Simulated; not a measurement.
Single-point calculation of C$_{2}$HSi (charge −1)

System: C$_{2}$HSi, charge −1.
Method: RKS PBE0-D4/def2-TZVPPD.

The geometry is a minimum found at another level. The geometry comes from this level: PBE0-D4/def2-TZVPD.

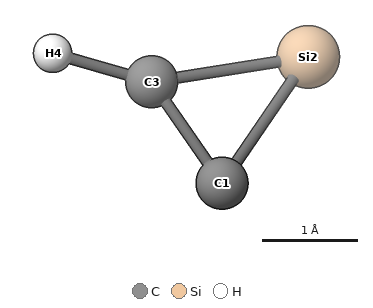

**Figure 1.** The structure as given in the input (ball-and-stick view, seen at a tilt; atoms are numbered from 1 in the order of the input). Bond lengths as drawn: C–C 1.36 Å, C–H 1.09 Å and C–Si 1.79 to 1.92 Å.

### Input
```yaml
crystal:
  periodic: [false, false, false]
  atoms:
    - {symbol: C, position_ang: [-0.165236, -0.919618, 0.598283]}
    - {symbol: Si, position_ang: [1.353050, 0.249617, 0.595315]}
    - {symbol: C, position_ang: [-0.222726, 0.148796, -0.241295]}
    - {symbol: H, position_ang: [-0.965078, 0.521205, -0.952303]}
basis:
  gaussian: {orbitals: "def2-TZVPPD.json"}
total_charge: -1
hamiltonian: {xc: pbe0, dispersion: d4}
output: {orbitals: {seedname: orbitals}}
```

Launch command:
```bash
dft run in.yaml --threads 2 --pin off --events-out ev --progress --plain --max-ram 4352MiB
```

### Output
```
Functional definition: PBE0
  name "PBE0"
  cite "Adamo & Barone, J. Chem. Phys. 110, 6158 (1999) doi:10.1063/1.478522"
  cite "Perdew, Burke & Ernzerhof, Phys. Rev. Lett. 77, 3865 (1996) doi:10.1103/PhysRevLett.77.3865"
  parent pbe
  parameter a = 0.25
  parameter kappa = 0.804
  parameter beta = 0.06672455060314922
  exchange = (1 - a)*pbe_x(kappa = kappa, mu = beta*pi^2/3) + a*exact_x
  correlation = pbe_c(beta = beta)
729 factors; their error is unknown
mean field evaluation 1: about -9957.5372 eV, gradient 2.8e1 eV
mean field evaluation 2: about -9948.4089 eV, gradient 5.9e1 eV
mean field evaluation 4: about -9959.6513 eV, gradient 2.5e0 eV
mean field evaluation 8: about -9959.6901 eV, gradient 2.9e-1 eV
mean field evaluation 16: about -9959.6903 eV, gradient 6.9e-5 eV
mean field -9959.69025679 eV, -366.0118660166 hartree, gradient 6.9e-5 eV, S^2 0.000000; 0 other end points of the search recorded, 0 dependent functions left out
reference -9959.69028308 eV, -366.0118669827 hartree; 14, 14 occupied and 125, 125 virtual orbitals, 729 factors
Total energy: -9959.77236916 eV, -366.0148835903 hartree
```

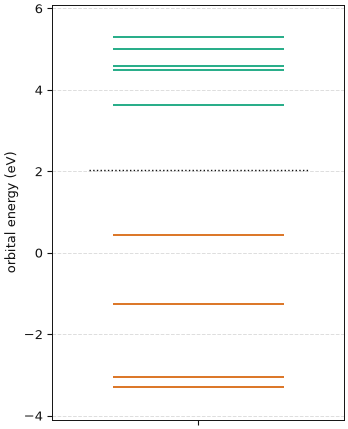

**Figure 2.** Orbital energies near the frontier; the dotted line parts filled from empty levels, and levels within 0.02 eV of each other stand side by side. Highest filled 0.44 eV, lowest empty 3.63 eV, 3.19 eV apart.

### Summary

| quantity | value |
| --- | --- |
| outcome | converged |
| total energy | −9959.7724 eV |
| mean-field energy | −9959.6903 eV |
| dispersion energy | −0.0821 eV |
| SCF solution under orbital rotations | stable |
| HOMO | 0.44 eV |
| LUMO | 3.63 eV |
| hardware | 2 threads of Intel Xeon @ 2.50GHz, 11 GiB of memory available, shared host |
| wall time | 2.1 s (CPU time 3.9 s) |
| peak memory | 0.22 GiB |

The highest filled orbital lies above zero: either the extra electron isn't bound at this level, or the self-interaction error of the functional lifts the level.
